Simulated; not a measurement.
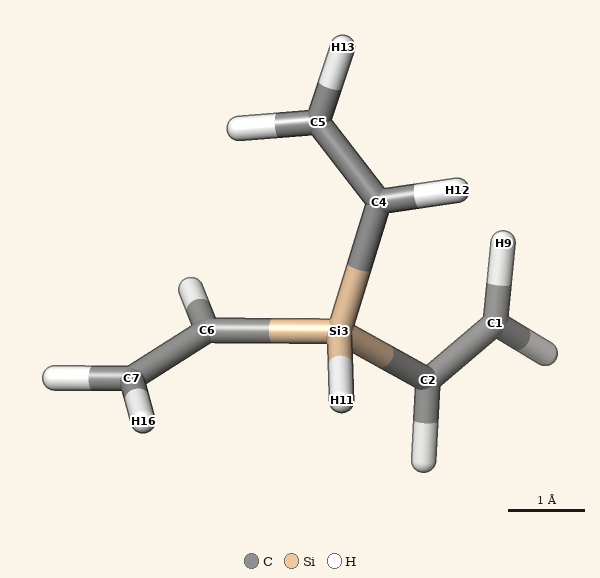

Fig. 1: The structure as given in the input (stick view, seen at a tilt; atoms are numbered from 1 in the order of the input). Bond lengths as drawn: C–C 1.33 Å, C–H 1.09 Å, C–Si 1.86 Å and H–Si 1.49 Å.

## Run report: C$_{6}$H$_{10}$Si, molecular dynamics (part 1 of 3)

System: C$_{6}$H$_{10}$Si, SMILES C=C[SiH](C=C)C=C.
Method: RKS r2SCAN-rvv10/6-31G*.

The geometry comes from this level: PBE0-D4/def2-TZVP. Figures and captions count atoms from 1; the log counts them from 0 in places.

The input:
```yaml
crystal:
  periodic: [false, false, false]
  atoms:
    - {symbol: C, position_ang: [1.133275, -1.993245, 1.498941]}
    - {symbol: C, position_ang: [1.126530, -0.662808, 1.498386]}
    - {symbol: Si, position_ang: [0.564894, 0.369111, 0.050299]}
    - {symbol: C, position_ang: [0.398122, -0.715872, -1.455308]}
    - {symbol: C, position_ang: [-0.703139, -0.780071, -2.198689]}
    - {symbol: C, position_ang: [-1.049358, 1.214661, 0.435045]}
    - {symbol: C, position_ang: [-1.213506, 2.533471, 0.373381]}
    - {symbol: H, position_ang: [1.450598, -2.571847, 2.362499]}
    - {symbol: H, position_ang: [0.816683, -2.565880, 0.631218]}
    - {symbol: H, position_ang: [1.451734, -0.150010, 2.403171]}
    - {symbol: H, position_ang: [1.573945, 1.440174, -0.198839]}
    - {symbol: H, position_ang: [1.250554, -1.326072, -1.753359]}
    - {symbol: H, position_ang: [-0.773000, -1.413914, -3.078778]}
    - {symbol: H, position_ang: [-1.586038, -0.192613, -1.961678]}
    - {symbol: H, position_ang: [-1.899698, 0.605878, 0.741393]}
    - {symbol: H, position_ang: [-0.401858, 3.194349, 0.080919]}
    - {symbol: H, position_ang: [-2.158738, 3.014288, 0.611699]}
basis:
  gaussian: {orbitals: "6-31G*"}
hamiltonian: {xc: {name: r2SCAN}, dispersion: rvv10}
md: {timestep: 1 fs, n_steps: 50, ensemble: nvt_nose_hoover, temperature: 500, initial_velocities: maxwell_boltzmann, seed: 870}
```

Run as:
```bash
dft run in.yaml --threads 4 --pin off --events-out ev --progress --plain --max-ram 11315MiB
```

What the program printed:
```
Functional definition: r2SCAN+rVV10
  name "r2SCAN+rVV10"
  cite "Furness, Kaplan, Ning, Perdew & Sun, J. Phys. Chem. Lett. 11, 8208 (2020) doi:10.1021/acs.jpclett.0c02405"
  cite "Furness, Kaplan, Ning, Perdew & Sun, J. Phys. Chem. Lett. 11, 9248 (2020) doi:10.1021/acs.jpclett.0c03077"
  cite "Vydrov & Van Voorhis, J. Chem. Phys. 133, 244103 (2010) doi:10.1063/1.3521275"
  cite "Sabatini, Gorni & de Gironcoli, Phys. Rev. B 87, 041108(R) (2013) doi:10.1103/PhysRevB.87.041108"
  cite "Ning et al., Phys. Rev. B 106, 075422 (2022) doi:10.1103/PhysRevB.106.075422"
  parent "r2scan"
  parameter k0 = 0.174
  parameter k1 = 0.065
  parameter a1 = 4.9479
  exchange = r2scan_x(k0 = k0, k1 = k1, a1 = a1)
  correlation = r2scan_c + rvv10(11.95, 0.0093)
1632 factors; their error is unknown
mean field evaluation 1: about -14241.4438 eV, gradient 6.8e1 eV
mean field evaluation 2: about -14236.6339 eV, gradient 7.9e1 eV
mean field evaluation 4: about -14252.9683 eV, gradient 6.9e0 eV
mean field evaluation 8: about -14253.0984 eV, gradient 2.8e-1 eV
mean field evaluation 16: about -14252.9586 eV, gradient 3.2e-3 eV
mean field -14252.95864191 eV, -523.7865690877 hartree, gradient 3.1e-5 eV, S^2 0.000000; 0 other end points of the search recorded, 0 dependent functions left out
the calculation of the forces begins
reference -14252.95865194 eV, -523.7865694564 hartree; 30, 30 occupied and 99, 99 virtual orbitals, 1632 factors
md step     0: t =     0.00 fs  T =   500.0 K  F+E_penalty+E_count = -14252.95864191 eV  E_kin = 0.969450 eV  conserved = -14251.98919191 eV  (31 SCF iters)
these checks for a lower state are left out or cut short: starts, cluster_reference, orbital_swaps, neighbouring_geometries, increment
1632 factors; their error is unknown
mean field -14252.88480416 eV, -523.7838556005 hartree, gradient 6.5e-6 eV, S^2 0.000000; 0 other end points of the search recorded, 0 dependent functions left out
the calculation of the forces begins
reference -14252.88481416 eV, -523.7838559680 hartree; 30, 30 occupied and 99, 99 virtual orbitals, 1632 factors
md step     1: t =     1.00 fs  T =   465.3 K  F+E_penalty+E_count = -14252.88480416 eV  E_kin = 0.902231 eV  conserved = -14251.98257500 eV  (32 SCF iters)
[... from here on the SCF iterations and repeated set-up lines of each step are left out, up to the last step ...]
md step     2: t =     2.00 fs  T =   380.2 K  F+E_penalty+E_count = -14252.71170183 eV  E_kin = 0.737200 eV  conserved = -14251.97451781 eV  (31 SCF iters)
md step     3: t =     3.00 fs  T =   303.4 K  F+E_penalty+E_count = -14252.55957039 eV  E_kin = 0.588264 eV  conserved = -14251.97136460 eV  (32 SCF iters)
md step     4: t =     4.00 fs  T =   261.7 K  F+E_penalty+E_count = -14252.48030699 eV  E_kin = 0.507380 eV  conserved = -14251.97306223 eV  (32 SCF iters)
md step     5: t =     5.00 fs  T =   243.5 K  F+E_penalty+E_count = -14252.44943025 eV  E_kin = 0.472078 eV  conserved = -14251.97760308 eV  (32 SCF iters)
md step     6: t =     6.00 fs  T =   216.9 K  F+E_penalty+E_count = -14252.40071156 eV  E_kin = 0.420464 eV  conserved = -14251.98064965 eV  (33 SCF iters)
md step     7: t =     7.00 fs  T =   168.8 K  F+E_penalty+E_count = -14252.30158340 eV  E_kin = 0.327272 eV  conserved = -14251.97488146 eV  (33 SCF iters)
md step     8: t =     8.00 fs  T =   144.5 K  F+E_penalty+E_count = -14252.24602410 eV  E_kin = 0.280121 eV  conserved = -14251.96665094 eV  (33 SCF iters)
md step     9: t =     9.00 fs  T =   190.5 K  F+E_penalty+E_count = -14252.34263701 eV  E_kin = 0.369396 eV  conserved = -14251.97422530 eV  (33 SCF iters)
md step    10: t =    10.00 fs  T =   260.6 K  F+E_penalty+E_count = -14252.48819117 eV  E_kin = 0.505262 eV  conserved = -14251.98428651 eV  (32 SCF iters)
md step    11: t =    11.00 fs  T =   285.5 K  F+E_penalty+E_count = -14252.53389519 eV  E_kin = 0.553473 eV  conserved = -14251.98228237 eV  (31 SCF iters)
md step    12: t =    12.00 fs  T =   268.5 K  F+E_penalty+E_count = -14252.49407403 eV  E_kin = 0.520601 eV  conserved = -14251.97588887 eV  (31 SCF iters)
md step    13: t =    13.00 fs  T =   252.6 K  F+E_penalty+E_count = -14252.45974970 eV  E_kin = 0.489792 eV  conserved = -14251.97294404 eV  (33 SCF iters)
md step    14: t =    14.00 fs  T =   262.5 K  F+E_penalty+E_count = -14252.47931433 eV  E_kin = 0.509018 eV  conserved = -14251.97389722 eV  (32 SCF iters)
md step    15: t =    15.00 fs  T =   292.4 K  F+E_penalty+E_count = -14252.54004224 eV  E_kin = 0.567012 eV  conserved = -14251.97734502 eV  (32 SCF iters)
md step    16: t =    16.00 fs  T =   315.7 K  F+E_penalty+E_count = -14252.58859589 eV  E_kin = 0.612043 eV  conserved = -14251.98169904 eV  (32 SCF iters)
md step    17: t =    17.00 fs  T =   304.7 K  F+E_penalty+E_count = -14252.56586654 eV  E_kin = 0.590844 eV  conserved = -14251.98106398 eV  (32 SCF iters)
md step    18: t =    18.00 fs  T =   272.6 K  F+E_penalty+E_count = -14252.49408925 eV  E_kin = 0.528608 eV  conserved = -14251.97240106 eV  (32 SCF iters)
md step    19: t =    19.00 fs  T =   273.1 K  F+E_penalty+E_count = -14252.49360639 eV  E_kin = 0.529536 eV  conserved = -14251.97186901 eV  (52 SCF iters)
md step    20: t =    20.00 fs  T =   305.7 K  F+E_penalty+E_count = -14252.56670979 eV  E_kin = 0.592809 eV  conserved = -14251.98268453 eV  (32 SCF iters)
md step    21: t =    21.00 fs  T =   303.9 K  F+E_penalty+E_count = -14252.56403957 eV  E_kin = 0.589182 eV  conserved = -14251.98472629 eV  (32 SCF iters)
md step    22: t =    22.00 fs  T =   246.8 K  F+E_penalty+E_count = -14252.44484976 eV  E_kin = 0.478475 eV  conserved = -14251.97726779 eV  (32 SCF iters)
md step    23: t =    23.00 fs  T =   180.8 K  F+E_penalty+E_count = -14252.30987322 eV  E_kin = 0.350611 eV  conserved = -14251.97099329 eV  (32 SCF iters)
md step    24: t =    24.00 fs  T =   152.9 K  F+E_penalty+E_count = -14252.25407627 eV  E_kin = 0.296393 eV  conserved = -14251.97011090 eV  (33 SCF iters)
md step    25: t =    25.00 fs  T =   172.4 K  F+E_penalty+E_count = -14252.29412097 eV  E_kin = 0.334348 eV  conserved = -14251.97292640 eV  (32 SCF iters)
md step    26: t =    26.00 fs  T =   218.0 K  F+E_penalty+E_count = -14252.38620180 eV  E_kin = 0.422691 eV  conserved = -14251.97758547 eV  (32 SCF iters)
md step    27: t =    27.00 fs  T =   255.0 K  F+E_penalty+E_count = -14252.46007106 eV  E_kin = 0.494420 eV  conserved = -14251.98089622 eV  (32 SCF iters)
md step    28: t =    28.00 fs  T =   266.8 K  F+E_penalty+E_count = -14252.47714934 eV  E_kin = 0.517300 eV  conserved = -14251.97643819 eV  (32 SCF iters)
md step    29: t =    29.00 fs  T =   287.8 K  F+E_penalty+E_count = -14252.50997646 eV  E_kin = 0.558009 eV  conserved = -14251.97003727 eV  (32 SCF iters)
md step    30: t =    30.00 fs  T =   351.1 K  F+E_penalty+E_count = -14252.63915817 eV  E_kin = 0.680786 eV  conserved = -14251.97820448 eV  (31 SCF iters)
md step    31: t =    31.00 fs  T =   406.1 K  F+E_penalty+E_count = -14252.75250956 eV  E_kin = 0.787420 eV  conserved = -14251.98705790 eV  (31 SCF iters)
md step    32: t =    32.00 fs  T =   392.6 K  F+E_penalty+E_count = -14252.72014386 eV  E_kin = 0.761238 eV  conserved = -14251.98316344 eV  (32 SCF iters)
md step    33: t =    33.00 fs  T =   328.5 K  F+E_penalty+E_count = -14252.58594095 eV  E_kin = 0.636864 eV  conserved = -14251.97543785 eV  (32 SCF iters)
md step    34: t =    34.00 fs  T =   267.9 K  F+E_penalty+E_count = -14252.46278600 eV  E_kin = 0.519497 eV  conserved = -14251.97143201 eV  (32 SCF iters)
md step    35: t =    35.00 fs  T =   243.7 K  F+E_penalty+E_count = -14252.41458888 eV  E_kin = 0.472542 eV  conserved = -14251.97176775 eV  (32 SCF iters)
md step    36: t =    36.00 fs  T =   253.9 K  F+E_penalty+E_count = -14252.43635652 eV  E_kin = 0.492216 eV  conserved = -14251.97544829 eV  (32 SCF iters)
md step    37: t =    37.00 fs  T =   269.6 K  F+E_penalty+E_count = -14252.47018605 eV  E_kin = 0.522703 eV  conserved = -14251.98051411 eV  (32 SCF iters)
md step    38: t =    38.00 fs  T =   256.7 K  F+E_penalty+E_count = -14252.44405109 eV  E_kin = 0.497812 eV  conserved = -14251.98105440 eV  (32 SCF iters)
md step    39: t =    39.00 fs  T =   218.9 K  F+E_penalty+E_count = -14252.36109776 eV  E_kin = 0.424487 eV  conserved = -14251.97308656 eV  (31 SCF iters)
md step    40: t =    40.00 fs  T =   207.6 K  F+E_penalty+E_count = -14252.33492357 eV  E_kin = 0.402554 eV  conserved = -14251.97038470 eV  (32 SCF iters)
md step    41: t =    41.00 fs  T =   236.9 K  F+E_penalty+E_count = -14252.39922721 eV  E_kin = 0.459365 eV  conserved = -14251.97953461 eV  (32 SCF iters)
md step    42: t =    42.00 fs  T =   253.2 K  F+E_penalty+E_count = -14252.43131716 eV  E_kin = 0.490856 eV  conserved = -14251.98201468 eV  (31 SCF iters)
md step    43: t =    43.00 fs  T =   233.5 K  F+E_penalty+E_count = -14252.38534860 eV  E_kin = 0.452641 eV  conserved = -14251.97617918 eV  (32 SCF iters)
md step    44: t =    44.00 fs  T =   211.3 K  F+E_penalty+E_count = -14252.33627975 eV  E_kin = 0.409606 eV  conserved = -14251.97194756 eV  (33 SCF iters)
md step    45: t =    45.00 fs  T =   218.1 K  F+E_penalty+E_count = -14252.34762477 eV  E_kin = 0.422789 eV  conserved = -14251.97190019 eV  (33 SCF iters)
md step    46: t =    46.00 fs  T =   255.9 K  F+E_penalty+E_count = -14252.42153884 eV  E_kin = 0.496120 eV  conserved = -14251.97451563 eV  (33 SCF iters)
md step    47: t =    47.00 fs  T =   303.8 K  F+E_penalty+E_count = -14252.51623947 eV  E_kin = 0.589007 eV  conserved = -14251.97878495 eV  (32 SCF iters)
md step    48: t =    48.00 fs  T =   329.9 K  F+E_penalty+E_count = -14252.56730665 eV  E_kin = 0.639731 eV  conserved = -14251.98196177 eV  (32 SCF iters)
md step    49: t =    49.00 fs  T =   318.1 K  F+E_penalty+E_count = -14252.53741532 eV  E_kin = 0.616842 eV  conserved = -14251.97790485 eV  (31 SCF iters)
these checks for a lower state are left out or cut short: starts, cluster_reference, orbital_swaps, neighbouring_geometries, increment
1632 factors; their error is unknown
mean field -14252.49421780 eV, -523.7695018165 hartree, gradient 8.1e-6 eV, S^2 0.000000; 0 other end points of the search recorded, 0 dependent functions left out
the calculation of the forces begins
reference -14252.49422781 eV, -523.7695021846 hartree; 30, 30 occupied and 99, 99 virtual orbitals, 1632 factors
1632 factors; their error is unknown
mean field evaluation 416: about -14252.4938 eV, gradient 4.2e-1 eV
mean field -14252.49421780 eV, -523.7695018165 hartree, gradient 7.9e-6 eV, S^2 0.000000; 1 other end points of the search recorded, 0 dependent functions left out
the calculation of the forces begins
reference -14252.49422781 eV, -523.7695021846 hartree; 30, 30 occupied and 99, 99 virtual orbitals, 1632 factors
md step    50: t =    50.00 fs  T =   300.9 K  F+E_penalty+E_count = -14252.49421780 eV  E_kin = 0.583480 eV  conserved = -14251.97092936 eV  (52 SCF iters)
```

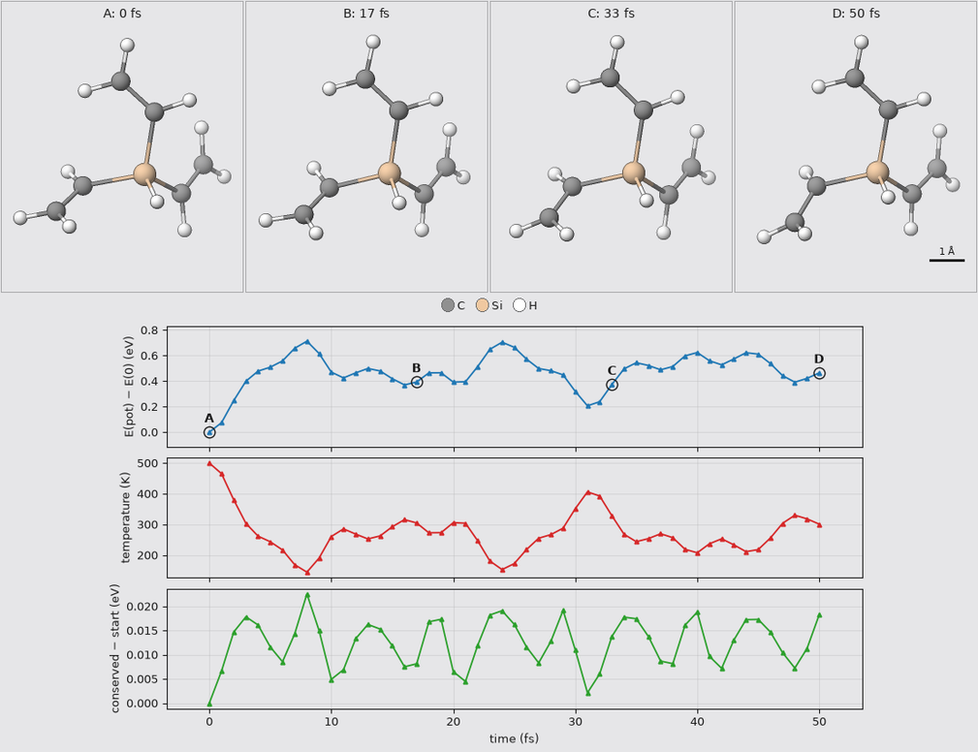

Fig. 2: Frames of the molecular dynamics (ball-and-stick, seen at a tilt) above the curves, on which the letters mark them. The trajectory kept here has 51 frames over 50 fs. The temperature starts at 500 K, ranges from 144 to 500 K and averages 271 K over the second half. The potential energy ends 0.464 eV above its first value. The conserved quantity stays within 0.023 eV. After an unweighted best fit of the last frame on the first, the root-mean-square displacement is 0.26 Å, and H17 has moved furthest (0.63 Å).

```
Total energy: -14252.49422781 eV, -523.7695021846 hartree
Atom 0 at     1.131102    -1.919100     1.635377 Å, force    -0.439270     0.983526    -0.862636 eV/Å
Atom 1 at     1.037930    -0.572590     1.494456 Å, force    -0.089206    -1.597479    -1.175826 eV/Å
Atom 2 at     0.540098     0.366684    -0.050799 Å, force     0.370920     0.388516    -0.636222 eV/Å
Atom 3 at     0.400099    -0.808170    -1.497394 Å, force     0.558509    -0.054446    -1.382036 eV/Å
Atom 4 at    -0.668687    -0.858174    -2.332190 Å, force     0.845102    -0.280225     0.059659 eV/Å
Atom 5 at    -1.058391     1.222967     0.363630 Å, force     0.651441     0.008422     0.470718 eV/Å
Atom 6 at    -1.109523     2.530684     0.682520 Å, force    -2.833990    -2.214000     0.848350 eV/Å
Atom 7 at     1.344982    -2.335263     2.605414 Å, force     0.147618    -0.384561     0.331839 eV/Å
Atom 8 at     0.933344    -2.608252     0.806547 Å, force     0.139897     0.071198     0.160224 eV/Å
Atom 9 at     1.197259    -0.053605     2.389493 Å, force     0.316236     1.217272     1.425660 eV/Å
Atom 10 at     1.523076     1.490090    -0.451274 Å, force    -0.298610    -0.639765     0.359063 eV/Å
Atom 11 at     1.355181    -1.282730    -1.884329 Å, force    -1.044697     0.117461     0.613319 eV/Å
Atom 12 at    -0.675933    -1.443843    -3.270591 Å, force     0.093878     0.233837     0.435954 eV/Å
Atom 13 at    -1.563229    -0.279333    -2.145207 Å, force    -0.349304     0.035691     0.227076 eV/Å
Atom 14 at    -1.809171     0.535010     0.724707 Å, force    -0.647482    -0.038380     0.264568 eV/Å
Atom 15 at    -0.406174     3.161345     0.296350 Å, force     2.074332     2.054386    -0.650659 eV/Å
Atom 16 at    -1.968133     2.924757     1.264648 Å, force     0.504625     0.098548    -0.489052 eV/Å
Dipole moment:    -0.100370    -0.066111     0.079672 e Å
```

Trajectory as extended XYZ (Å, eV, eV/Å), 28 of the 51 frames kept, from step=0 to step=50:
```
17
Properties=species:S:1:pos:R:3:forces:R:3 step=0 time_fs=0.0 energy=-14252.95864 temperature=500.0
C     1.1333   -1.9932    1.4989    0.0085  -0.4744   0.0098
C     1.1265   -0.6628    1.4984    0.0014   0.5218  -0.0408
Si    0.5649    0.3691    0.0503    0.0459   0.0237  -0.0074
C     0.3981   -0.7159   -1.4553    0.4096   0.0531   0.3159
C    -0.7031   -0.7801   -2.1987   -0.3922  -0.0377  -0.2716
C    -1.0494    1.2147    0.4350    0.1198  -0.4928  -0.0080
C    -1.2135    2.5335    0.3734   -0.0703   0.4758  -0.0127
H     1.4506   -2.5718    2.3625    0.0443  -0.1179   0.1238
H     0.8167   -2.5659    0.6312   -0.0428  -0.1000  -0.1207
H     1.4517   -0.1500    2.4032    0.0548   0.0740   0.1553
H     1.5739    1.4402   -0.1988    0.0460   0.0711  -0.0052
H     1.2506   -1.3261   -1.7534    0.1391  -0.1090  -0.0538
H    -0.7730   -1.4139   -3.0788   -0.0401  -0.0926  -0.1456
H    -1.5860   -0.1926   -1.9617   -0.1357   0.0826   0.0204
H    -1.8997    0.6059    0.7414   -0.1469  -0.0963   0.0495
H    -0.4019    3.1943    0.0809    0.0973   0.1149  -0.0391
H    -2.1587    3.0143    0.6117   -0.1388   0.1037   0.0302
```

Timing: a run of the calculation behind this (17 atoms in its input) took 4.4 min (wall time) on 4 threads of Arm Neoverse V2. The host was shared with other jobs. The program was a development build.
